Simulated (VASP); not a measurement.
## A VASP study of Fe5SiB2 (rev-vdW-DF2): structure first, properties next

How well does rev-vdW-DF2 reproduce what experiment finds for Fe5SiB2? The cell is relaxed first, and properties follow on it. The steps: full relaxation (rev-vdW-DF2), second relaxation, single point with fields (rev-vdW-DF2), bands along the symmetry lines (rev-vdW-DF2), total and projected DOS (rev-vdW-DF2), field gradients at the nuclei (rev-vdW-DF2) and independent-particle dielectric function (rev-vdW-DF2). The start is a computed cell from the Materials Project.

Program: VASP 6.6.1. Level of theory: rev-vdW-DF2, spin-polarised from a ferromagnetic start; plane waves and PAW (Fe, Si, B). Results are calculated unless marked as measured.

Experimental background.

For Fe5SiB2, tetragonal Cr5B3 type (solid-state reacted polycrystal, 20 K), “Magnetic and structural properties of ferromagnetic Fe5PB2 and Fe5SiB2 and effects of Co and Mn substitutions” (2015, arxiv:1509.02544) gives, by powder XRD, Rietveld: lattice constant a (a at 20 K) 5.5412 ± 0.0001 Å [below the spin reorientation near 170 K]; lattice constant c (c at 20 K) 10.339 ± 0.0002 Å [below the spin reorientation near 170 K; c shows negative thermal expansion].

This is a report of a sequence of runs, with most program output left out.

## (1) Set-up

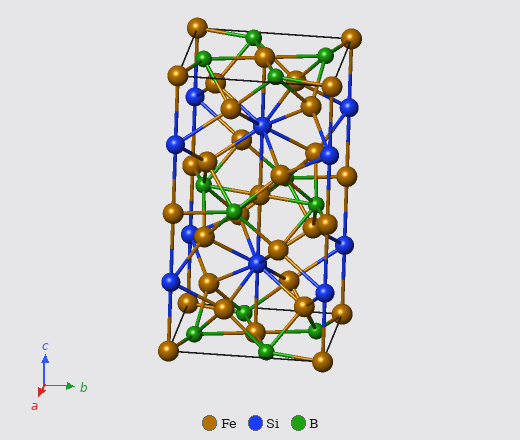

Start, viewed slightly off an axis; iron orange, silicon blue, boron green. This picture shows the conventional cell, with its axes. Some periodic images of atoms are drawn too.

## (2) Full relaxation (rev-vdW-DF2)

The start need not lie at this functional's minimum. ISIF = 3 frees volume, shape and positions, and EDIFFG sets the threshold on forces and stress at which the search stops. rev-vdW-DF2 revises the exchange of vdW-DF2 for solids. LUSE_VDW switches on a nonlocal correlation term for dispersion.

INCAR

```
SYSTEM = Fe5SiB2
PREC = Accurate
ENCUT = 420
EDIFF = 1E-06
NELM = 100
ISMEAR = 1
SIGMA = 0.2
LREAL = .FALSE.
ALGO = Normal
GGA = MK
AGGAC = 0
LUSE_VDW = .TRUE.
PARAM1 = 0.1234
PARAM2 = 0.711357
ZAB_VDW = -1.8867
LASPH = .TRUE.
NBANDS = 92
ISPIN = 2
MAGMOM = 3 3 3 3 3 3 3 3 3 3 0 0 0 0 0 0
LMAXMIX = 4
LORBIT = 11
LWAVE = .FALSE.
LCHARG = .FALSE.
KPAR = 8
IBRION = 2
NSW = 60
ISIF = 3
EDIFFG = -0.01
```

POSCAR

```
Fe5SiB2
1.0
   -2.7547555000      2.7547555000      5.1397690000
    2.7547555000     -2.7547555000      5.1397690000
    2.7547555000      2.7547555000     -5.1397690000
Fe Si B
10 2 4
Direct
    0.5326680000      0.0326680000      0.8377270000
    0.1949410000      0.6949410000      0.1622730000
    0.0326680000      0.1949410000      0.5000000000
    0.6949410000      0.5326680000      0.5000000000
    0.4673320000      0.9673320000      0.1622730000
    0.8050590000      0.3050590000      0.8377270000
    0.9673320000      0.8050590000      0.5000000000
    0.3050590000      0.4673320000      0.5000000000
    0.5000000000      0.5000000000      0.0000000000
    0.0000000000      0.0000000000      0.0000000000
    0.2500000000      0.2500000000      0.0000000000
    0.7500000000      0.7500000000      0.0000000000
    0.8804470000      0.3804470000      0.2608940000
    0.1195530000      0.6195530000      0.7391060000
    0.3804470000      0.1195530000      0.5000000000
    0.6195530000      0.8804470000      0.5000000000
```

KPOINTS

```
Automatic mesh
0
Gamma
6 6 6
0 0 0
```

Potentials, in the order of the species: Fe, Si and B (PBE family, release 64).

Command:

```console
$ mpirun -np 8 vasp_std
```

The job ended after 22 min (8 MPI ranks of Intel Xeon 6975P-C (Granite Rapids), shared host; peak memory 10 GiB; 2.9 h of CPU time).

The magnetic state follows from one typed start and may not be the lowest. The PAW data sets were made with PBE, which is usual practice but a small mismatch for other functionals. The run keeps the 16 symmetry operations of its start, so it cannot find a distortion of lower symmetry.

Relaxation path:

| step | energy less that of the first step (eV) | largest force (eV/Å) | pressure (GPa) | volume (Å³) |
| --- | --- | --- | --- | --- |
| 1 | 0.0000 | 0.0460 | -4.50 | 156.02 |
| 2 | -0.0007 | 0.1394 | 4.82 | 149.91 |
| 3 | -0.0446 | 0.0867 | -0.01 | 152.90 |
| 4 | -0.0465 | 0.0486 | -0.01 | 152.83 |
| 5 | -0.0478 | 0.0551 | -0.01 | 152.71 |
| 6 | -0.0490 | 0.0221 | 0.03 | 152.65 |
| 7 | -0.0493 | 0.0122 | 0.04 | 152.60 |
| 8 | -0.0493 | 0.0093 | 0.04 | 152.60 |

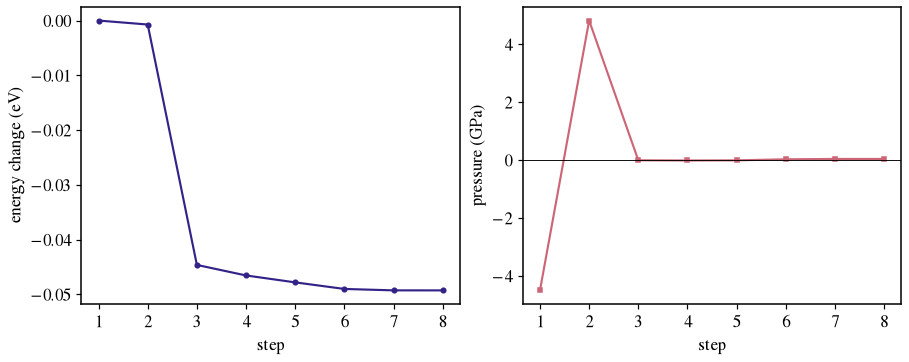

Energy and pressure along the relaxation.

| conventional cell, symmetrised | before | after | change |
| --- | --- | --- | --- |
| a (Å) | 5.510 | 5.470 | -0.7 % |
| b (Å) | 5.510 | 5.470 | -0.7 % |
| c (Å) | 10.280 | 10.199 | -0.8 % |
| volume (Å³/atom) | 9.75 | 9.54 | -2.2 % |

The atoms that moved most (Å, as changes of fractional coordinates times the final cell):

| atom | dx | dy | dz | length |
| --- | --- | --- | --- | --- |
| Fe7 | -0.008 | 0.008 | 0.004 | 0.012 |
| Fe4 | -0.008 | 0.008 | -0.004 | 0.012 |
| Fe5 | 0.008 | 0.008 | 0.004 | 0.012 |
| Fe2 | 0.008 | 0.008 | -0.004 | 0.012 |
| Fe3 | 0.008 | -0.008 | -0.004 | 0.012 |
| Fe1 | -0.008 | -0.008 | -0.004 | 0.012 |
| Fe8 | 0.008 | -0.008 | 0.004 | 0.012 |
| Fe6 | -0.008 | -0.008 | 0.004 | 0.012 |

The relaxed structure:

```xyz
16
Lattice="-2.7352 2.7352 5.0993 2.7352 -2.7352 5.0993 2.7352 2.7352 -5.0993" Properties=species:S:1:pos:R:3 pbc="T T T"
Fe    0.9156    3.6509   -1.3926
Fe    1.8196   -0.9156    3.7068
Fe    1.8196    0.9156   -1.3926
Fe    0.9156    1.8196    3.7068
Fe    1.8196   -0.9156    6.4919
Fe    0.9156    3.6509    1.3926
Fe    0.9156    1.8196    6.4919
Fe    1.8196    0.9156    1.3926
Fe    0.0000    0.0000    5.0993
Fe    0.0000    0.0000    0.0000
Si    0.0000    0.0000    2.5497
Si    0.0000    0.0000    7.6490
B    -0.6625    2.0727    5.0993
B     3.3977    0.6625    0.0000
B     0.6625    2.0727    0.0000
B     2.0727    0.6625    5.0993
```

Numbers from this step:

| Property | Result |
| --- | --- |
| electrons | 100 |
| bands | 92 |
| irreducible k-points | 30 |
| symmetry operations | 16 |
| free energy (TOTEN) | -100.9678 eV |
| energy at zero smearing | -100.9691 eV |
| Fermi energy | 7.895 eV |
| pressure | 0.03889 GPa |
| moment of the cell, from the last line of the log | 15.61 μB |
| metallic | yes |
| SCF cycles over all ionic steps | 73 |

Spin moment in the PAW sphere by atom:

| atom | spin moment in the PAW sphere (μB) |
| --- | --- |
| Fe1 | 1.56 |
| Fe2 | 1.56 |
| Fe3 | 1.56 |
| Fe4 | 1.56 |
| Fe5 | 1.56 |
| Fe6 | 1.56 |
| Fe7 | 1.56 |
| Fe8 | 1.56 |
| Fe9 | 1.89 |
| Fe10 | 1.89 |
| Si11 | -0.07 |
| Si12 | -0.07 |
| B13 | -0.10 |
| B14 | -0.10 |
| B15 | -0.10 |
| B16 | -0.10 |

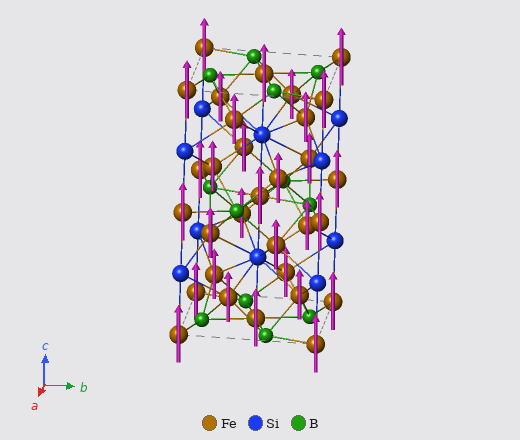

Spin moment in the PAW sphere as arrows, the longest 1.89 μB. Up and down stand for the sign. Arrows give size and sign along the axis of quantisation, drawn up and down the page. Some periodic images of atoms are drawn too.

It ends with a largest force of 0.009 eV/Å and a pressure of 0.04 GPa.

## (3) Second relaxation

The basis stayed that of the start cell while the cell moved. A rerun from the cell reached resets it; the error of the finite cutoff stays.

INCAR is that of step 2.

POSCAR

```
Fe5SiB2
1.0
   -2.7352438825      2.7352438825      5.0993441308
    2.7352438825     -2.7352438825      5.0993441308
    2.7352438825      2.7352438825     -5.0993441308
Fe Si B
10 2 4
Direct
    0.5308303156      0.0308303156      0.8347453457
    0.1960849699      0.6960849699      0.1652546543
    0.0308303156      0.1960849699      0.5000000000
    0.6960849699      0.5308303156      0.5000000000
    0.4691696844      0.9691696844      0.1652546543
    0.8039150301      0.3039150301      0.8347453457
    0.9691696844      0.8039150301      0.5000000000
    0.3039150301      0.4691696844      0.5000000000
    0.5000000000      0.5000000000      0.0000000000
    0.0000000000      0.0000000000      0.0000000000
    0.2500000000      0.2500000000      0.0000000000
    0.7500000000      0.7500000000      0.0000000000
    0.8788964707      0.3788964707      0.2577929414
    0.1211035293      0.6211035293      0.7422070586
    0.3788964707      0.1211035293      0.5000000000
    0.6211035293      0.8788964707      0.5000000000
```

KPOINTS is that of step 2.

Command:

```console
$ mpirun -np 8 vasp_std
```

Run time: 4.1 min. Hardware: 8 MPI ranks; peak memory 10 GiB.

Little changed from the start: no atom moved by 0.005 Å and no cell edge by 0.1 %.

This step gave:

* free energy (TOTEN): -100.9622 eV
* energy at zero smearing: -100.9636 eV
* pressure: -0.06710 GPa
* SCF cycles over all ionic steps: 17

It ends with a largest force of 0.010 eV/Å and a pressure of -0.07 GPa. The volume moved by under 0.01 %: the run met its threshold at the first step.

## (4) Single point with fields (rev-vdW-DF2)

The relaxed cell gets a fresh self-consistent run, on a basis set for its own volume, to fix the density and to check the remaining stress.

Changes to INCAR since step 3:

```diff
@@ -22,7 +22,5 @@
 LWAVE = .FALSE.
-LCHARG = .FALSE.
-KPAR = 8
-IBRION = 2
-NSW = 60
-ISIF = 3
-EDIFFG = -0.01
+LCHARG = .TRUE.
+ISIF = 2
+LELF = .TRUE.
+LVHAR = .TRUE.
```

POSCAR is that of step 3.

KPOINTS is that of step 3.

Command:

```console
$ mpirun -np 8 vasp_std
```

The job ended after 1.7 min (8 MPI ranks; peak memory 2.7 GiB).

With spin, VASP writes an ELF for each channel.

This step gave:

* SCF cycles: 17
* bands: 96
* pressure: -0.07708 GPa

Valence electrons inside each PAW sphere by angular momentum. Sphere charges, by row:

| atom | s (e) | p (e) | d (e) | tot (e) |
| --- | --- | --- | --- | --- |
| Fe1 | 0.44 | 0.618 | 6.455 | 7.513 |
| Fe2 | 0.44 | 0.618 | 6.455 | 7.513 |
| Fe3 | 0.44 | 0.618 | 6.455 | 7.513 |
| Fe4 | 0.44 | 0.618 | 6.455 | 7.513 |
| Fe5 | 0.44 | 0.618 | 6.455 | 7.513 |
| Fe6 | 0.44 | 0.618 | 6.455 | 7.513 |
| Fe7 | 0.44 | 0.618 | 6.455 | 7.513 |
| Fe8 | 0.44 | 0.618 | 6.455 | 7.513 |
| Fe9 | 0.49 | 0.72 | 6.427 | 7.637 |
| Fe10 | 0.49 | 0.72 | 6.427 | 7.637 |
| Si11 | 0.751 | 0.979 | 0 | 1.73 |
| Si12 | 0.751 | 0.979 | 0 | 1.73 |
| B13 | 0.697 | 1.184 | 0 | 1.881 |
| B14 | 0.697 | 1.184 | 0 | 1.881 |
| B15 | 0.697 | 1.184 | 0 | 1.881 |
| B16 | 0.697 | 1.184 | 0 | 1.881 |

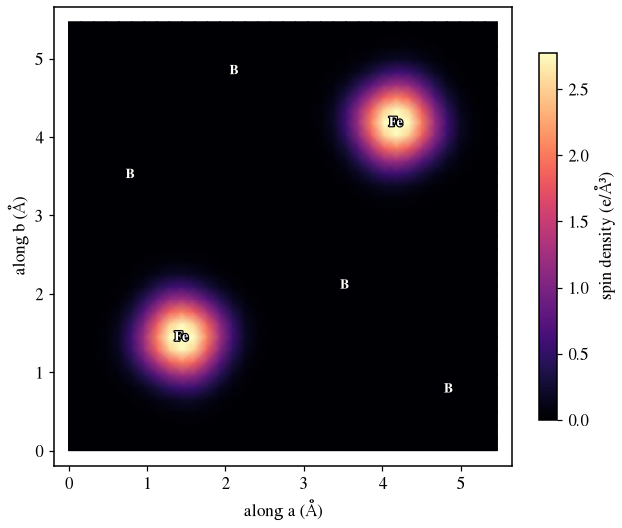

Spin density in the ab plane of the conventional cell at fractional z = 0.000, with atoms of Fe and B within 0.2 Å of it. The map starts off the cell's origin, so that atoms lie inside it.

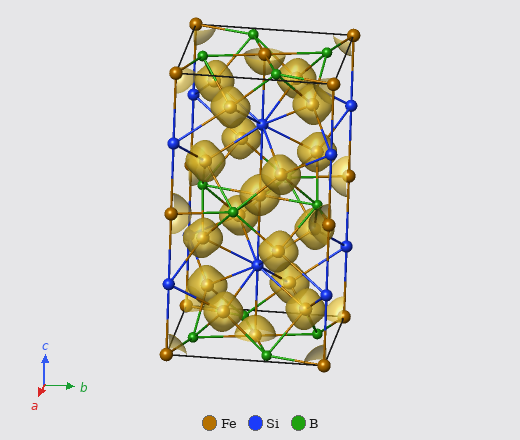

Surface of spin density = 0.4 e/Å³, which holds about 70 % of the integral of its size.

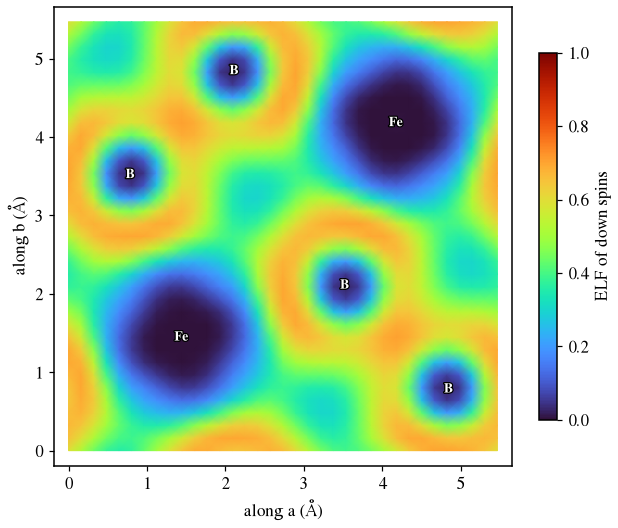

ELF of down spins in the ab plane of the conventional cell at fractional z = 0.000, with atoms of Fe and B within 0.2 Å of it. It is the smooth field of the valence electrons, not physical close to the nuclei. The map starts off the cell's origin, so that atoms lie inside it.

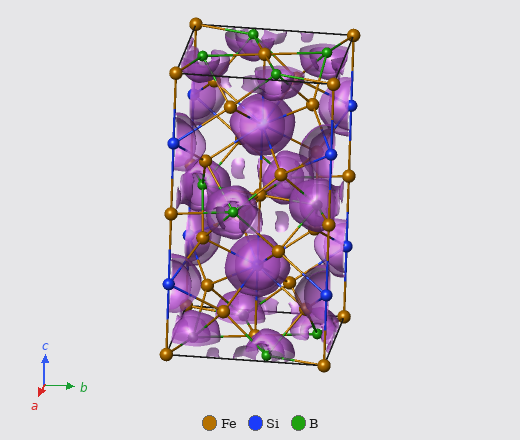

Surface of ELF of down spins = 0.63.

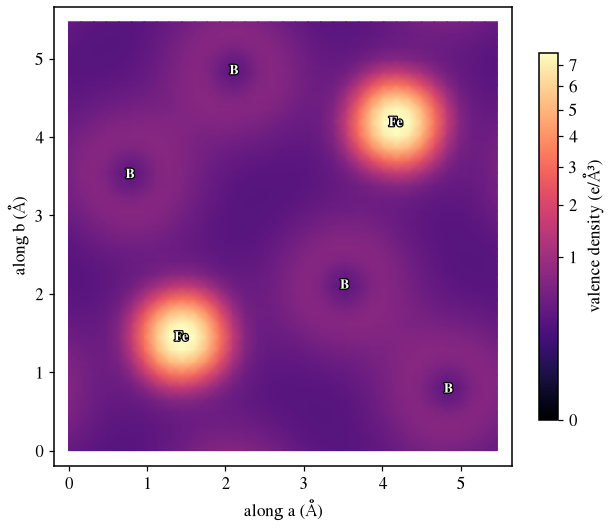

Valence density in the ab plane of the conventional cell at fractional z = 0.000, with atoms of Fe and B within 0.2 Å of it. It is the smooth field of the valence electrons, not physical close to the nuclei. The map starts off the cell's origin, so that atoms lie inside it. The colour scale is stretched toward low values.

In this run the pressure is -0.08 GPa, small enough to go on.

## (5) Bands along the symmetry lines (rev-vdW-DF2)

Levels along the symmetry lines show where the bands peak and cross; KPOINTS_OPT computes them in the converged potential.

INCAR

```
SYSTEM = Fe5SiB2
PREC = Accurate
ENCUT = 420
EDIFF = 1E-06
NELM = 100
ISMEAR = 1
SIGMA = 0.2
LREAL = .FALSE.
ALGO = Normal
GGA = MK
AGGAC = 0
LUSE_VDW = .TRUE.
PARAM1 = 0.1234
PARAM2 = 0.711357
ZAB_VDW = -1.8867
LASPH = .TRUE.
NBANDS = 104
ISPIN = 2
MAGMOM = 1.559 1.559 1.559 1.559 1.559 1.559 1.559 1.559 1.886 1.886 -0.071 -0.071 -0.103 -0.103 -0.103 -0.103
LMAXMIX = 4
LORBIT = 11
LWAVE = .FALSE.
LCHARG = .FALSE.
KPAR = 8
```

POSCAR is that of step 4.

KPOINTS is that of step 4.

KPOINTS_OPT

```
Line mode
12
Line-mode
Reciprocal
  0.00000000   0.00000000   0.00000000 GAMMA
  0.50000000  -0.50000000   0.00000000 X

  0.50000000  -0.50000000   0.00000000 X
  0.50000000  -0.50000000   0.14385782 Y

  0.50000000  -0.50000000   0.14385782 Y
  0.32192891  -0.32192891   0.32192891 S

  0.32192891  -0.32192891   0.32192891 S
  0.00000000   0.00000000   0.00000000 GAMMA

  0.00000000   0.00000000   0.00000000 GAMMA
  0.50000000   0.50000000  -0.50000000 Z

  0.50000000   0.50000000  -0.50000000 Z
  0.67807109   0.32192891  -0.32192891 S1

  0.67807109   0.32192891  -0.32192891 S1
  0.50000000   0.00000000   0.00000000 N

  0.50000000   0.00000000   0.00000000 N
  0.75000000  -0.25000000  -0.25000000 P

  0.75000000  -0.25000000  -0.25000000 P
  0.85614218   0.14385782  -0.50000000 Y1

  0.85614218   0.14385782  -0.50000000 Y1
  0.50000000   0.50000000  -0.50000000 Z

  0.50000000  -0.50000000   0.00000000 X
  0.75000000  -0.25000000  -0.25000000 P
```

Command:

```console
$ mpirun -np 8 vasp_std
```

The job ended after 10 min (8 MPI ranks; peak memory 10 GiB).

Numbers from this step:

* SCF cycles: 22
* bands: 104
* pressure: -0.002990 GPa

Spin up. Electronic bands along the path, in eV, zero at the Fermi level; # counts the bands kept:

| point | #53 | #54 | #55 | #56 | #57 | #58 | #59 | #60 |
| --- | --- | --- | --- | --- | --- | --- | --- | --- |
| Γ | -0.80 | -0.77 | -0.49 | -0.38 | -0.09 | 0.48 | 0.48 | 0.61 |
| X | -0.81 | -0.48 | -0.46 | 0.02 | 0.61 | 0.73 | 0.82 | 0.83 |
| Y | -0.58 | -0.53 | -0.22 | -0.02 | 0.22 | 0.59 | 0.64 | 0.86 |
| S | -0.63 | -0.57 | -0.07 | -0.02 | 0.25 | 0.29 | 0.62 | 0.90 |
| Γ | -0.80 | -0.77 | -0.49 | -0.38 | -0.09 | 0.48 | 0.48 | 0.61 |
| Z | -0.63 | -0.47 | -0.47 | -0.44 | 0.29 | 0.33 | 0.60 | 1.78 |
| S1 | -0.63 | -0.57 | -0.07 | -0.02 | 0.25 | 0.29 | 0.62 | 0.90 |
| N | -0.62 | -0.62 | -0.07 | -0.07 | 0.28 | 0.28 | 1.01 | 1.01 |
| P | -0.68 | -0.68 | -0.44 | -0.44 | 0.90 | 0.90 | 1.28 | 1.28 |
| Y1 | -0.58 | -0.53 | -0.22 | -0.02 | 0.22 | 0.59 | 0.64 | 0.86 |
| Z | -0.63 | -0.47 | -0.47 | -0.44 | 0.29 | 0.33 | 0.60 | 1.78 |
| jump to X | -0.81 | -0.48 | -0.46 | 0.02 | 0.61 | 0.73 | 0.82 | 0.83 |
| P | -0.68 | -0.68 | -0.44 | -0.44 | 0.90 | 0.90 | 1.28 | 1.28 |

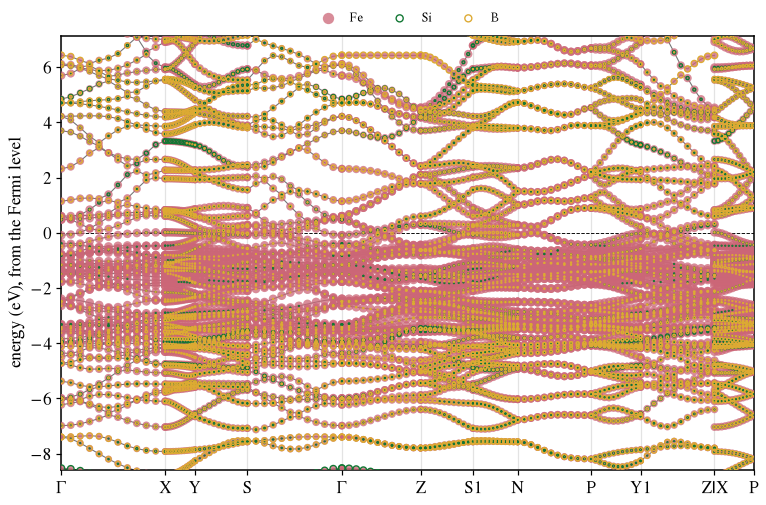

Electronic bands along the path; dots are coloured as in the legend, and their area grows with the weight.

Spin down. The electronic bands at the labelled points (eV, zero at the Fermi level; # counts the bands kept):

| point | #37 | #38 | #39 | #40 | #41 | #42 | #43 | #44 |
| --- | --- | --- | --- | --- | --- | --- | --- | --- |
| Γ | -0.54 | -0.14 | -0.14 | -0.05 | 0.09 | 0.30 | 0.32 | 0.32 |
| X | -0.38 | -0.21 | 0.01 | 0.11 | 0.18 | 0.19 | 0.25 | 0.26 |
| Y | -0.30 | -0.29 | -0.15 | -0.03 | 0.10 | 0.23 | 0.24 | 0.31 |
| S | -0.49 | -0.29 | -0.22 | -0.16 | -0.15 | 0.05 | 0.13 | 0.19 |
| Γ | -0.54 | -0.14 | -0.14 | -0.05 | 0.09 | 0.30 | 0.32 | 0.32 |
| Z | -0.87 | -0.69 | -0.45 | -0.33 | -0.25 | -0.25 | -0.04 | -0.04 |
| S1 | -0.49 | -0.29 | -0.22 | -0.16 | -0.15 | 0.05 | 0.13 | 0.19 |
| N | -0.23 | -0.23 | -0.10 | -0.10 | 0.22 | 0.22 | 0.26 | 0.26 |
| P | -0.30 | -0.30 | -0.08 | -0.08 | 0.15 | 0.15 | 0.33 | 0.33 |
| Y1 | -0.30 | -0.29 | -0.15 | -0.03 | 0.10 | 0.23 | 0.24 | 0.31 |
| Z | -0.87 | -0.69 | -0.45 | -0.33 | -0.25 | -0.25 | -0.04 | -0.04 |
| jump to X | -0.38 | -0.21 | 0.01 | 0.11 | 0.18 | 0.19 | 0.25 | 0.26 |
| P | -0.30 | -0.30 | -0.08 | -0.08 | 0.15 | 0.15 | 0.33 | 0.33 |

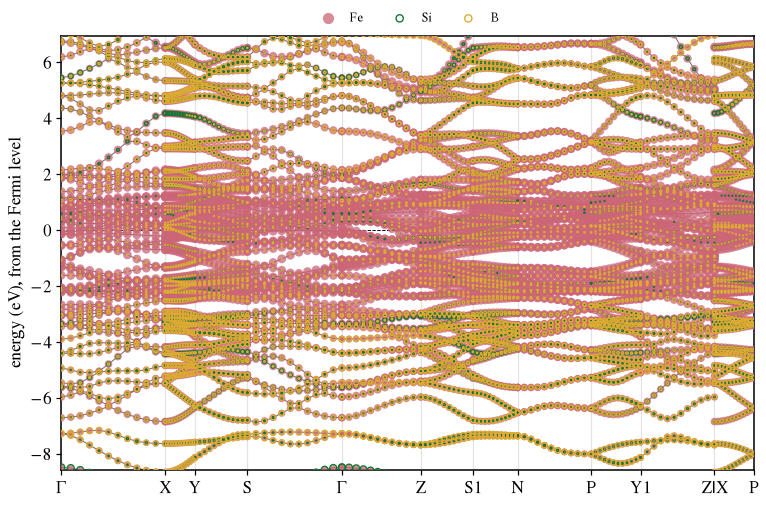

Electronic bands along the path; dots are coloured as in the legend, and their area grows with the weight.

There is no gap at this level.

Spin up: of the bands kept, 2 cross the Fermi level on this path. Spin down: of the bands kept, 7 cross the Fermi level on this path.

[end of part 1 of 2]

[Lines on the potential files, build, host, timing and source positions are cut from VASP's logs without a mark.]

[Logs are printed without paths, hosts, clocks, repeated set-up lines and the standing remarks that a program may print on its own settings, such as how far it seeks lower states.]

[Hosts, paths, dates, database ids (printed as entryN), source tags and the programs' standing remarks are cut or masked in the printed files.]

[A measured line is paired with the nearest computed mode of its activity, which favours agreement.]

[In band tables of VASP the shares of atoms and orbitals are scaled to a sum of 1 inside the atoms' spheres.]
